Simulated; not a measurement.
# B on the P site in AlP: how the atoms around it move

B on the P site in AlP, a crystal with space group F4̄3m: charge state +1, in a supercell of 54 atoms whose total spin moment was set to 1 μB. The atoms were relaxed with r²SCAN.

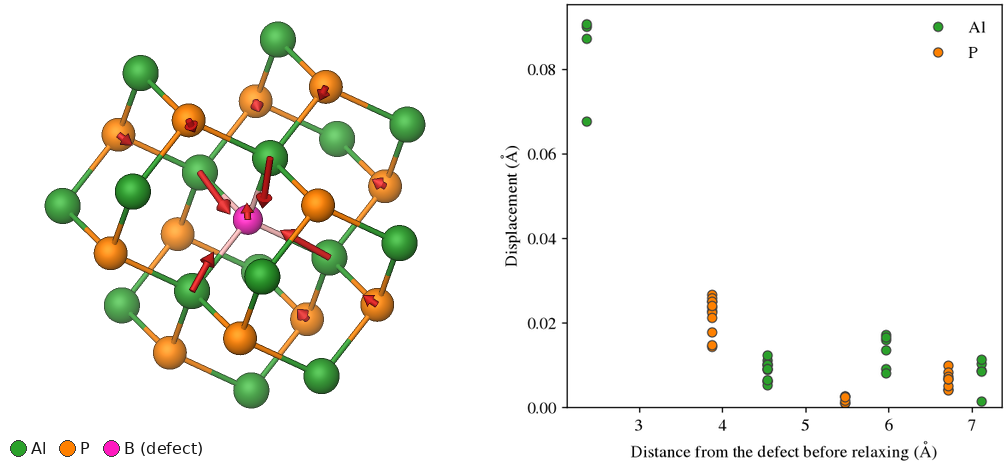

Left: the surroundings of the defect before relaxing, with arrows 17 times as long as the displacements. Right: how far each other atom moves.

The nearest neighbours of the B atom are four Al. Their distance from it shrinks from 2.37 to 2.29 Å on average. The largest displacement of another atom is 0.09 Å; beyond 5.8 Å, half the shortest distance between a defect and its periodic image, no atom moves by more than 0.02 Å.

The run (relaxation of atoms, r2SCAN, spin-polarised, Al27BP26, 54 atoms, charge +1, k-mesh 2×2×2, cutoff 500 eV) took 17 min on 4 threads of Arm Neoverse V2, shared host.
